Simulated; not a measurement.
# Free energy of GaP against volume

GaP in the cubic space group F4̄3m. Phonons at six volumes (PBE) give the vibrational free energy that is added to the static energy. Triangles mark the minima; the curves are shifted so that they don't overlap.

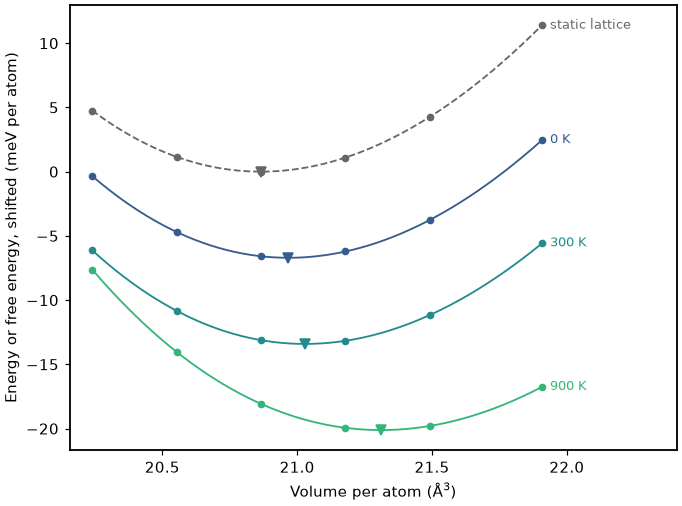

Zero-point vibrations alone move the best volume from 20.87 to 20.97 Å³ per atom, by 0.48 %. At 900 K the minimum lies at 21.31 Å³, 1.6 % above that at 0 K. Where phonons soften on expansion, a larger volume gains entropy, and with temperature that outweighs the elastic cost.

Values given without a source come from calculations.

The run (DFPT phonons, PBE, GaP, 2 atoms, k-mesh 8×8×8, cutoff 420 eV, q-mesh 4×4×4) took 1.8 min on 2 threads of Intel Xeon 6975P-C (Granite Rapids), shared host.
